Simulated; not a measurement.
# Atoms in ZnCdS₂

ZnCdS₂ in the tetragonal space group P4̄m2; a = 3.927 Å and c = 5.656 Å. Cell and atoms were relaxed with PBEsol.

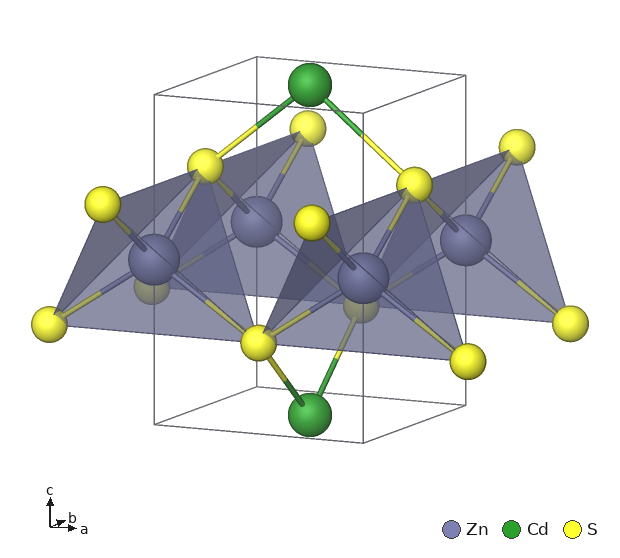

The Zn atoms sit inside the shaded polyhedra. Thin lines mark the conventional cell. Atoms beyond the cell are drawn where they complete the neighbours of those inside.

Around each Zn lie four S, at the corners of a tetrahedron, 2.34 Å away. Around each Cd lie four S, at the corners of a tetrahedron, 2.51 Å away. The ZnS₄ tetrahedra share corners with one another. The CdS₄ tetrahedra share corners with one another. Each S is bound to two Cd and two Zn. Taken together, the bonds run through the whole crystal in three dimensions.

The conventional cell holds 1 formula unit in 87.2 Å³, which makes a density of 4.61 g/cm³. The structure is taken as given: this run doesn't tell whether it is the form that the compound takes at room conditions.

Cost of the run (cell relaxation, PBEsol, ZnCdS2, 4 atoms, k-mesh 8×8×6, cutoff 420 eV): 14 s of wall time on 4 threads of Arm Neoverse V2, shared host.
